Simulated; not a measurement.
**NiSeS (model structure) sheet: optical absorption**

Wanted: the polarisability per area and the absorbance of a NiSeS (model structure) sheet. The structure is a model built here, which may or may not match a known phase.

Calculated with an electronic-structure code; DFT, PBE, plane-wave PAW, default files, scalar-relativistic, independent-particle optical response without local fields.

**1. Starting point**

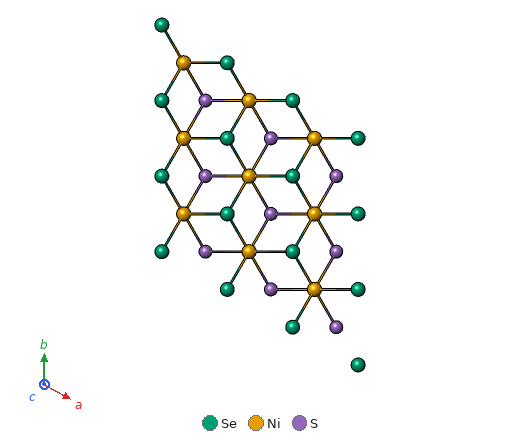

The starting structure, seen from above (selenium teal, nickel orange, sulfur purple). 3×3×1 cells are drawn. Bonds to atoms that aren't drawn are left out. Some periodic images of atoms are drawn too.

The cell holds 3 atoms: 1 Se, 1 Ni and 1 S. Cell: a = 3.572 Å, b = 3.572 Å, c = 28.733 Å, α = 90.0°, β = 90.0°, γ = 120.0°. All Pt replaced by Ni in a single layer of PtSeS. Vacuum lies along c. The height across the vacuum is the one that the program set for its solve, not the one typed.

Coordinates:

```cif
data_structure
_symmetry_space_group_name_H-M 'P 1'
_symmetry_Int_Tables_number 1
_cell_length_a 3.5723
_cell_length_b 3.5723
_cell_length_c 28.7334
_cell_angle_alpha 90.000
_cell_angle_beta 90.000
_cell_angle_gamma 120.000
_cell_volume 317.55
loop_
_atom_site_label
_atom_site_type_symbol
_atom_site_fract_x
_atom_site_fract_y
_atom_site_fract_z
_atom_site_occupancy
Se1 Se 0.00000 0.00000 0.36559 1
Ni2 Ni 0.33333 0.66667 0.32045 1
S3 S 0.66667 0.33333 0.27975 1
```

**2. Relaxation**

The structure was built or cut out here, so it is relaxed before any spectrum is computed.

This step: DFT, PBE, plane-wave PAW, default files, scalar-relativistic, relaxation.

input.yaml

```yaml
crystal:
  lattice:
    - [3.57231492, 0.0, 0.0]
    - [-1.78615746, 3.09371547, 0.0]
    - [0.0, 0.0, 18.54275283]
  atoms:
    - { symbol: Se, position: [0.0, 0.0, 0.56651336] }
    - { symbol: Ni, position: [0.33333333, 0.66666667, 0.49656398], spin: 1.0 }
    - { symbol: S, position: [0.66666667, 0.33333333, 0.43348664] }
  periodic: [true, true, false]
magnetization:
  spin_polarized: true
kpoints:
  mp_grid: { grid: [9, 9, 1] }
scf:
  occupations: { method: fermi_dirac, width: 0.05 }
hamiltonian:
  xc: pbe
  pseudopotentials: { kind: paw }
output:
  forces: true
  stress: true
relax:
  f_tol: 0.02
  max_steps: 50
  cell: {}
```

Command:

```sh
$ dft run input.yaml --threads 4 --pin off --max-ram 8192MiB --backend cpu --events-out ev --progress --plain --runs-dir out
```

Numbers of over 12 decimals in the logs are rounded to 6 here.

What it wrote:

```text
Warning: crystal.periodic: the lattice vector that does not repeat stood 0.000° off the slab's normal, 18.543 Å along it as the deck builds it. The run solves the slab on a vector along the normal, 28.733 Å long, with every atom where it was (on the deck's vector they left 16.08 Å outside them, and the widest stretch free of ions among them is 1.30 Å). A fractional position that the run reports is one of the run's ce [...]
crystal.periodic: the lattice vector that does not repeat stood 0.000° off the slab's normal, 18.543 Å along it as the deck builds it. The run solves the slab on a vector along the normal, 28.733 Å long, with every atom where it was (on the deck's vector they left 16.08 Å outside them, and the widest stretch free of ions among them is 1.30 Å). A fractional position that the run reports is one of the run's cell, which [...]
Engine: dft, x86_64-unknown-linux-gnu
Pseudopotentials: kind: paw
Pseudopotential: Se, paw, valence charge 16, recommended cutoff 420 eV (normal), Se.paw
Pseudopotential: Ni, paw, valence charge 18, recommended cutoff 420 eV (normal), Ni.paw
Pseudopotential: S, paw, valence charge 6, recommended cutoff 420 eV (normal), S.paw
Functional definition: PBE
  parameter kappa = 0.804
  parameter beta = 0.066725
  exchange = pbe_x(kappa = kappa, mu = beta*pi^2/3)
  correlation = pbe_c(beta = beta)
Crystal: 3 atoms, lattice volume = 317.553 Å³
Basis set: ecut = 420 eV, 6139 PW (Γ), exchange–correlation on 48×48×400 points (8 copies of the dense FFT grid, shifted against one another)
Bands: 25, of which v1, the nominal top of the filled ones, is band 20 counted from 1 (19 counted from 0)
Symmetry: 6 space group operations
Space group: P3m1 (ITA 156), of the structure as read, at distance tolerance 6.8e-5 Å
Magnetic group: BNS 156.49 (UNI 1279), of the structure as read, at distance tolerance 6.8e-5 Å
k-points: 12 of 81 (time reversal used)
Non-local potential: Se, projectors of the file, l = 0: 2, l = 1: 2, l = 2: 3, l = 3: 1
Non-local potential: Ni, projectors of the file, l = 0: 3, l = 1: 2, l = 2: 3, l = 3: 1
Non-local potential: S, projectors of the file, l = 0: 2, l = 1: 2, l = 2: 2
PAW form: soft (Blöchl's): semilocal exchange-correlation on the pseudo side does not see the compensation charge
PAW one-centre angular grid: Se, 590 points (default); XC on 64 Gauss nodes
PAW one-centre angular grid: Ni, 590 points (default); XC on 64 Gauss nodes
PAW one-centre angular grid: S, 110 points (default); XC on 64 Gauss nodes
Initial density: superposition of atomic densities (neutral atoms: chi_scale 0, normalization atom)
Starting moments: Σ|m| = 1 μB on 1 of 3 sites
Initial wavefunctions: pseudopotential atomic-orbital guess
Functional: x = pbe(κ = 0.804, μ = 0.219515), c = pbe(β = 0.066725)
SCF iter   1: F=—  HF=-12210.214688 eV  |F-HF|=—  |Δ(HF+E_count)|=         —  Δρ=1.68e-2 (↑1.64e-2 ↓1.68e-2)  dr2=1.43e0  dr2_m=4.73e-1  M=0.066 μB ∫|m|=0.889 μB  β_m=0.30  ethr=3.10e-3  ⟨swp⟩=12.4  Hψ=4119  notcnv=0
Mixer restart at iter 1: flushing history
preconditioner: auto → LDOS  [metal: Δε(μ)=0.109 eV  Ē_g=8.720 eV  σ=0.050 eV  W_gap=0.45  n_scr=16 (ndim 8)  ℏωp=9.8 eV  f_vac=0.782  D(μ)=1.01/eV (n_scr^D=6)]
spin=Collinear: LDOS preconditioning applied to the charge; magnetization (m = ρ↑ − ρ↓) channel mixes plain (no charge-response kernel on spin).
SCF iter   2: F=—  HF=-12210.617119 eV  |F-HF|=—  |Δ(HF+E_count)|=   4.02e-1  Δρ=1.31e-2 (↑1.30e-2 ↓1.31e-2)  dr2=2.44e-1  dr2_m=3.47e-1  M=0.019 μB ∫|m|=0.796 μB  β_m=0.63  ethr=3.10e-3  ⟨swp⟩=2.5  Hψ=918  notcnv=0  defer=4
preconditioner: auto → none  [insulator: Δε(μ)=0.253 eV  Ē_g=8.641 eV  σ=0.050 eV  W_gap=0.84  n_scr=16 (ndim 8)  ℏωp=9.8 eV  f_vac=0.783  D(μ)=0.36/eV (n_scr^D=4)  ε∞_Penn≈2.3]
SCF iter   3: F=—  HF=-12211.631088 eV  |F-HF|=—  |Δ(HF+E_count)|=         —  Δρ=1.61e-2 (↑7.81e-3 ↓1.61e-2)  dr2=6.18e0  dr2_m=2.81e-1  M=-0.000 μB ∫|m|=0.229 μB  β_m=0.63  ethr=6.09e-4  ⟨swp⟩=6.2  Hψ=2358  notcnv=0  defer=1
SCF iter   4: F=—  HF=-12211.866958 eV  |F-HF|=—  |Δ(HF+E_count)|=   2.36e-1  Δρ=2.10e-2 (↑1.94e-2 ↓2.10e-2)  dr2=5.69e0  dr2_m=1.16e-2  M=-0.000 μB ∫|m|=0.107 μB  β_m=0.46  ethr=6.09e-4  ⟨swp⟩=6.6  Hψ=2490  notcnv=0  defer=3
SCF iter   5: F=—  HF=-12211.484183 eV  |F-HF|=—  |Δ(HF+E_count)|=   3.83e-1  Δρ=5.90e-3 (↑4.37e-3 ↓5.90e-3)  dr2=8.28e-1  dr2_m=5.80e-3  M=-0.001 μB ∫|m|=0.099 μB  β_m=0.37  ethr=6.09e-4  ⟨swp⟩=5.0  Hψ=1938  notcnv=0  defer=2
SCF iter   6: F=—  HF=-12211.393194 eV  |F-HF|=—  |Δ(HF+E_count)|=   9.10e-2  Δρ=2.81e-3 (↑1.44e-3 ↓2.81e-3)  dr2=1.45e-2  dr2_m=1.03e-2  M=-0.000 μB ∫|m|=0.089 μB  β_m=0.44  ethr=6.09e-4  ⟨swp⟩=4.2  Hψ=1296  notcnv=0
SCF iter   7: F=—  HF=-12211.393990 eV  |F-HF|=—  |Δ(HF+E_count)|=   7.96e-4  Δρ=1.23e-3 (↑7.87e-4 ↓1.23e-3)  dr2=2.73e-3  dr2_m=2.74e-3  M=-0.000 μB ∫|m|=0.042 μB  β_m=0.43  ethr=3.63e-5  ⟨swp⟩=3.4  Hψ=1302  notcnv=0
SCF iter   8: F=—  HF=-12211.394396 eV  |F-HF|=—  |Δ(HF+E_count)|=   4.06e-4  Δρ=5.06e-4 (↑4.87e-4 ↓5.06e-4)  dr2=1.76e-4  dr2_m=6.88e-4  M=0.000 μB ∫|m|=0.019 μB  β_m=0.56  ethr=6.83e-6  ⟨swp⟩=2.7  Hψ=1018  notcnv=0
SCF iter   9: F=—  HF=-12211.394334 eV  |F-HF|=—  |Δ(HF+E_count)|=   6.25e-5  Δρ=1.92e-4 (↑1.31e-4 ↓1.92e-4)  dr2=4.76e-4  dr2_m=1.21e-5  M=0.000 μB ∫|m|=0.004 μB  β_m=0.50  ethr=4.39e-7  ⟨swp⟩=3.3  Hψ=1393  notcnv=0
SCF iter  10: F=—  HF=-12211.394462 eV  |F-HF|=—  |Δ(HF+E_count)|=   1.29e-4  Δρ=1.26e-4 (↑1.16e-4 ↓1.26e-4)  dr2=1.58e-4  dr2_m=2.97e-6  M=0.000 μB ∫|m|=0.003 μB  β_m=0.71  ethr=4.39e-7  ⟨swp⟩=2.1  Hψ=847  notcnv=0
SCF iter  11: F=—  HF=-12211.394545 eV  |F-HF|=—  |Δ(HF+E_count)|=   8.28e-5  Δρ=2.71e-5 (↑2.71e-5 ↓2.14e-5)  dr2=4.13e-6  dr2_m=1.10e-7  M=0.000 μB ∫|m|=0.001 μB  β_m=0.63  ethr=3.94e-7  ⟨swp⟩=2.7  Hψ=971  notcnv=0  defer=1
SCF iter  12: F=—  HF=-12211.394545 eV  |F-HF|=—  |Δ(HF+E_count)|=   4.61e-7  Δρ=1.01e-5 (↑1.01e-5 ↓5.28e-6)  dr2=4.26e-7  dr2_m=6.88e-8  M=-0.000 μB ∫|m|=0.000 μB  β_m=0.75  ethr=1.03e-8  ⟨swp⟩=3.1  Hψ=1292  notcnv=0  defer=1
SCF iter  13: F=—  HF=-12211.394545 eV  |F-HF|=—  |Δ(HF+E_count)|=   3.44e-7  Δρ=4.08e-6 (↑4.08e-6 ↓3.30e-6)  dr2=1.20e-7  dr2_m=4.67e-9  M=-0.000 μB ∫|m|=0.000 μB  β_m=0.71  ethr=1.06e-9  ⟨swp⟩=3.1  Hψ=1085  notcnv=0  defer=1
SCF iter  14: F=—  HF=-12211.394545 eV  |F-HF|=—  |Δ(HF+E_count)|=   1.10e-8  Δρ=8.83e-7 (↑8.83e-7 ↓8.36e-7)  dr2=7.82e-9  dr2_m=3.90e-10  M=-0.000 μB ∫|m|=0.000 μB  β_m=0.82  ethr=3.01e-10  ⟨swp⟩=2.9  Hψ=1169  notcnv=0  defer=1
[...]
SCF 3 converged in 11 iterations: F = -12211.546830 eV  dr2 = 3.44e-8
relax step   3: F+E_penalty+E_count = -12211.54682953 eV  Δ(F+E_penalty+E_count) = -2.617e-2 eV  max|allowed force component| = 9.147e-2 eV/Å  Δτ_max = 0.0165 Å  P = +0.400 N/m  Ω = 293.446 Å³  energy of the carried Pulay correction = +4.692e-4 eV  fix = [c, alpha, beta]  reactions: c +0.000 N/m  (11 SCF iters, dr2 threshold 3.00e-7 eV, accepted)
[...]
relax step   4: F+E_penalty+E_count = -12211.54764483 eV  Δ(F+E_penalty+E_count) = -8.153e-4 eV  max|allowed force component| = 8.264e-3 eV/Å  Δτ_max = 0.0051 Å  P = -0.032 N/m  Ω = 294.710 Å³  energy of the carried Pulay correction = +4.437e-4 eV  fix = [c, alpha, beta]  reactions: c -0.000 N/m  (10 SCF iters, dr2 threshold 3.00e-7 eV, accepted)
Initial wavefunctions: pseudopotential atomic-orbital guess (no wavefunctions were taken with the density)
iter 1 solved again at ethr=1.86e-6 eV; its pass at ethr=3.10e-3 eV (dr2=7.46e-4 eV) is discarded
SCF iter   1: F=—  HF=-12211.547154 eV  |F-HF|=—  |Δ(HF+E_count)|=         —  Δρ=3.49e-5 (↑3.49e-5 ↓3.47e-5)  dr2=1.19e-5  dr2_m=2.82e-11  M=-0.000 μB ∫|m|=0.000 μB  β_m=0.65  ethr=1.86e-6  ⟨swp⟩=4.8  Hψ=6202  notcnv=0
preconditioner: auto → none  [insulator: Δε(μ)=0.352 eV  Ē_g=8.998 eV  σ=0.050 eV  W_gap=0.93  n_scr=16 (ndim 8)  ℏωp=10.1 eV  f_vac=0.787  D(μ)=0.13/eV (n_scr^D=2)  ε∞_Penn≈2.3]
SCF iter   2: F=—  HF=-12211.547062 eV  |F-HF|=—  |Δ(HF+E_count)|=   9.19e-5  Δρ=4.11e-5 (↑4.10e-5 ↓4.11e-5)  dr2=2.43e-5  dr2_m=8.87e-12  M=-0.000 μB ∫|m|=0.000 μB  β_m=0.30  ethr=2.96e-8  ⟨swp⟩=3.3  Hψ=1346  notcnv=0
SCF iter   3: F=—  HF=-12211.547063 eV  |F-HF|=—  |Δ(HF+E_count)|=   1.01e-6  Δρ=1.70e-5 (↑1.70e-5 ↓1.69e-5)  dr2=1.52e-5  dr2_m=9.32e-12  M=-0.000 μB ∫|m|=0.000 μB  β_m=0.25  ethr=2.96e-8  ⟨swp⟩=2.8  Hψ=1148  notcnv=0
SCF iter   4: F=—  HF=-12211.547063 eV  |F-HF|=—  |Δ(HF+E_count)|=   3.11e-7  Δρ=1.23e-5 (↑1.23e-5 ↓1.22e-5)  dr2=5.95e-6  dr2_m=6.64e-12  M=-0.000 μB ∫|m|=0.000 μB  β_m=0.21  ethr=2.96e-8  ⟨swp⟩=1.8  Hψ=654  notcnv=0
SCF iter   5: F=—  HF=-12211.547063 eV  |F-HF|=—  |Δ(HF+E_count)|=   1.01e-7  Δρ=5.35e-6 (↑5.35e-6 ↓5.34e-6)  dr2=1.45e-6  dr2_m=4.19e-12  M=-0.000 μB ∫|m|=0.000 μB  β_m=0.33  ethr=1.49e-8  ⟨swp⟩=1.5  Hψ=682  notcnv=0
SCF iter   6: F=—  HF=-12211.547063 eV  |F-HF|=—  |Δ(HF+E_count)|=   6.83e-7  Δρ=2.93e-6 (↑2.89e-6 ↓2.93e-6)  dr2=1.79e-7  dr2_m=2.06e-12  M=-0.000 μB ∫|m|=0.000 μB  β_m=0.54  ethr=3.64e-9  ⟨swp⟩=1.8  Hψ=724  notcnv=0
SCF iter   7: F=—  HF=-12211.547064 eV  |F-HF|=—  |Δ(HF+E_count)|=   8.51e-7  Δρ=1.23e-6 (↑1.21e-6 ↓1.23e-6)  dr2=2.07e-8  dr2_m=7.08e-13  M=-0.000 μB ∫|m|=0.000 μB  β_m=0.77  ethr=4.47e-10  ⟨swp⟩=2.8  Hψ=1210  notcnv=0
SCF iter   8: F=—  HF=-12211.547065 eV  |F-HF|=—  |Δ(HF+E_count)|=   2.89e-7  Δρ=2.46e-6 (↑2.46e-6 ↓2.46e-6)  dr2=5.48e-8  dr2_m=5.30e-14  M=0.000 μB ∫|m|=0.000 μB  β_m=0.60  ethr=5.16e-11  ⟨swp⟩=3.6  Hψ=1367  notcnv=0  recentre
SCF iter   9: F=—  HF=-12211.547065 eV  |F-HF|=—  |Δ(HF+E_count)|=   2.60e-8  Δρ=7.61e-7 (↑7.61e-7 ↓7.54e-7)  dr2=6.69e-9  dr2_m=4.54e-14  M=0.000 μB ∫|m|=0.000 μB  β_m=0.73  ethr=5.16e-11  ⟨swp⟩=2.0  Hψ=1062  notcnv=0
SCF iter  10: F=—  HF=-12211.547065 eV  |F-HF|=—  |Δ(HF+E_count)|=   9.13e-9  Δρ=1.02e-7 (↑9.82e-8 ↓1.02e-7)  dr2=1.39e-10  dr2_m=1.90e-14  M=0.000 μB ∫|m|=0.000 μB  β_m=0.70  ethr=1.67e-11  ⟨swp⟩=3.0  Hψ=1336  notcnv=0
SCF iter  11: F=—  HF=-12211.547065 eV  |F-HF|=—  |Δ(HF+E_count)|=  1.00e-10  Δρ=2.20e-8 (↑2.08e-8 ↓2.20e-8)  dr2=7.53e-12  dr2_m=2.84e-15  M=0.000 μB ∫|m|=0.000 μB  β_m=0.65  ethr=1.00e-12  ⟨swp⟩=3.0  Hψ=1125  notcnv=0
SCF iter  12: F=—  HF=-12211.547065 eV  |F-HF|=—  |Δ(HF+E_count)|=  7.28e-12  Δρ=1.18e-8 (↑1.18e-8 ↓1.17e-8)  dr2=4.36e-12  dr2_m=1.31e-15  M=0.000 μB ∫|m|=0.000 μB  β_m=0.61  ethr=1.00e-12  ⟨swp⟩=1.7  Hψ=679  notcnv=0
SCF iter  13: F=-12211.547065 eV  HF=-12211.547065 eV  |F-HF|=1.18e-10  |Δ(HF+E_count)|=  3.09e-11  Δρ=9.19e-9 (↑7.82e-9 ↓9.19e-9)  dr2=6.73e-13  dr2_m=1.59e-15  M=-0.000 μB ∫|m|=0.000 μB  ethr=1.00e-12  ⟨swp⟩=6.5  Hψ=3181  notcnv=0
the starting moments were not kept: the SCF closed with an absolute magnetisation of 4.5e-8 μB, where they sum to 1 μB in size (1 site). That is at most 0.1 of that sum. Measured as dr2_m measures the in/out step, that magnetisation stands 1.5e-15 eV from none, at or under the dr2_threshold of 1.9e-11 eV: it is no larger than a step whose dr2_m would equal this threshold.
SCF 5 converged in 13 iterations: F = -12211.547065 eV  dr2 = 6.73e-13
relax step   5: F+E_penalty+E_count = -12211.54706467 eV  Δ(F+E_penalty+E_count) = +5.802e-4 eV  max|allowed force component| = 8.084e-3 eV/Å  Δτ_max = 0.0000 Å  P = -0.026 N/m  Ω = 294.710 Å³  fix = [c, alpha, beta]  reactions: c -0.000 N/m  stress off target by 2.60e-2 N/m on what of the cell is left free  SCF on the basis re-selected at this cell (its energy is not comparable with the rows above)  (13 SCF iters)
basis re-selected at this cell: Δ(F+E_penalty+E_count) = +5.802e-4 eV, ΔP = +0.006 N/m vs the last step (what re-selecting the basis moved, of the pressure what is left beyond the Pulay correction that the steps carried, after the strain that the cell walked since its last selection, with what the two solves' SCF thresholds leave and, on support functions, any second-order correction that the steps lacked; it is no m [...]
SCF converged after 13 iterations
Magnetization: -0.0000 μB (20.0000 up, 20.0000 down)
Absolute magnetization: 0.0000 μB (∫|ρ↑−ρ↓|, with the PAW one-centre terms)
Spin contamination: 0.0000 ħ² per cell (⟨S²⟩ above its minimum at these occupations)
Per-site moments (μB) at R_I (Å): [(8.186060467381606e-9, 0.976671), (-2.1515789957965465e-8, 0.942522), (6.576358693095813e-9, 0.942522)]
Free energy (F): -12211.547065 eV
Harris-Foulkes:  -12211.547065 eV  (|F-HF|=1.18e-10)
Internal energy: -12211.545422 eV  (E = F + TS)
E sigma→0 (E₀):  -12211.546243 eV
Entropy (-TS):   -0.001643 eV (-0.548 meV/atom)
Fermi energy:    -5.250339 eV
--- Per-component energies (eV) ---
  E_band       = -1394.241258
  E_kinetic    = 505.428069
  E_local      = -92441.755457  (includes V_loc(G=0)·N_el)
  E_nonlocal   = 65.703389
  E_hartree    = 45538.600346
  E_xc         = -285.429511
  E_vxc        = -294.053560  (∫ρ·V_xc dr)
  E_paw        = -4138.840055  (= ΣΔE_a)
  E_vpaw       = -306.764416  (= ΣTr[D̂ρ^β])
  E_aug_tail   = -0.000074  (compensation charges beyond the density's cutoff)
  E_ewald      = 38544.747871
  E_smearing   = -0.001643  (= −TS)
  E_closure    = -0.000000  (closes the sum)
  Σ components = -12211.547065   (vs F -12211.547065, Δ=0.00e0)
--- Forces (eV/Å), atoms counted from 1 ---
  atom   1  Se     0.00000000     0.00000000    -0.00808377
  atom   2  Ni     0.00000000    -0.00000000     0.00119476
  atom   3  S      0.00000000     0.00000000     0.00688984
  max |Σ_I F_I| component: 8.28e-7 eV/Å
--- 2D stress c σ (N/m, compression-positive) ---
       -0.025979      -0.000000      -0.000000
       -0.000000      -0.025979      -0.000000
       -0.000000      -0.000000      -0.000000
  P = ½ c Tr σ = -0.0260 N/m
--- Relaxed structure (4 steps of the walk, 4 accepted, 1 SCFs on fresh bases) ---
  F+E_penalty+E_count = -12211.54706467 eV   max|allowed force component| = 8.084e-3 eV/Å   (the final SCF, on the basis selected at the relaxed cell)
  cell:  # Å, volume = 294.7104 Å³
    - [3.441432, -9.68728910189999e-18, 0]
    - [-1.720716, 2.980367, 0]
    - [0, 0, 28.733363]
  atoms:
    - { symbol: Se, position: [0, 0, 0.364896] }
    - { symbol: Ni, position: [0.333333, 0.666667, 0.320081] }
    - { symbol: S, position: [0.666667, 0.333333, 0.280814] }
```

Run time: 19 s. Hardware: 4 threads of AMD EPYC 9R14 (Zen 4), shared host; peak memory 0.75 GiB.

With the open boundary the program solves in a cell lengthened to 28.7 Å along the normal; volumes below are of that cell.

The steps of the relaxation:

```
step  energy less that of the first step (eV)  largest force component (eV/Å)  volume (Å³)
   1                                   0.0000                          0.8416       317.55
   2                                  -0.1261                          0.2523       306.31
   3                                  -0.1523                          0.0915       293.45
   4                                  -0.1531                          0.0083       294.71
  5*                                  -0.1525                          0.0081       294.71
```

Relaxation steps marked * repeat the geometry before them on a plane-wave basis chosen anew for their cell, so energy and pressure can jump there.

Forces are held to the 6 operations that the run works with; a distortion that breaks them can't arise in this run.

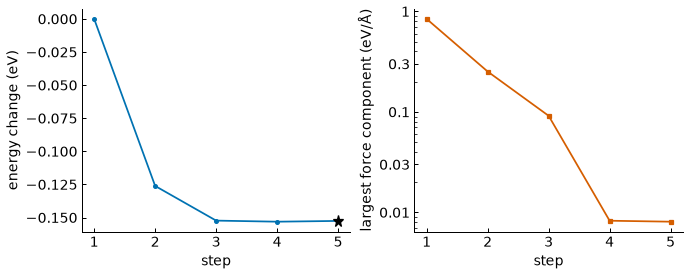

Energy and largest force along the relaxation. Stars mark steps on a basis chosen anew.

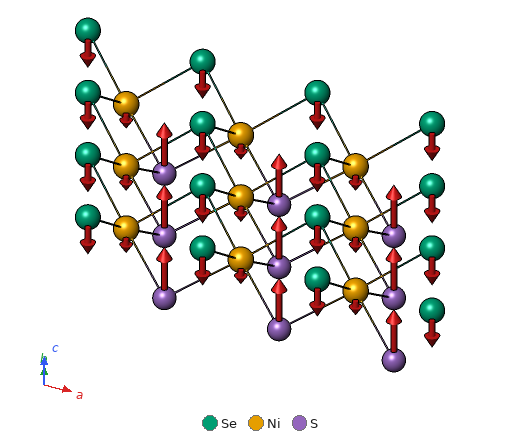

Displacements in the relaxation, exaggerated, measured against the changing cell; the longest in the cell stands for 0.03 Å. Bonds to atoms that aren't drawn are left out. 3×3×1 cells are drawn. Some periodic images of atoms are drawn too.

```
cell as run  before  after  change
      a (Å)   3.572  3.441  -3.7 %
      b (Å)   3.572  3.441  -3.7 %
```

The atoms that moved most (Å, along periodic axes as changes of fractional coordinates times the final cell, across vacuum about the mean position):

```
atom     dx     dy      dz  length
  S3  0.000  0.000   0.031   0.031
 Se1  0.000  0.000  -0.020   0.020
 Ni2  0.000  0.000  -0.011   0.011
```

Final coordinates:

```xyz
3
Lattice="3.4414 0.0000 0.0000 -1.7207 2.9804 0.0000 0.0000 0.0000 28.7334" Properties=species:S:1:pos:R:3
Se    0.0000    0.0000   10.4847
Ni    0.0000    1.9869    9.1970
S     1.7207    0.9935    8.0687
```

The relaxation ends with a largest force component of 0.0081 eV/Å. No moment survives the cycle: this start ends non-magnetic.

(Continued in part 2 of 2.)

[Logs are printed without paths, hosts, clocks, repeated set-up lines and the standing remarks that a program may print on its own settings, such as how far it seeks lower states.]

[Hosts, paths, dates, database ids (printed as entryN), source tags and the programs' standing remarks are cut or masked in the printed files.]
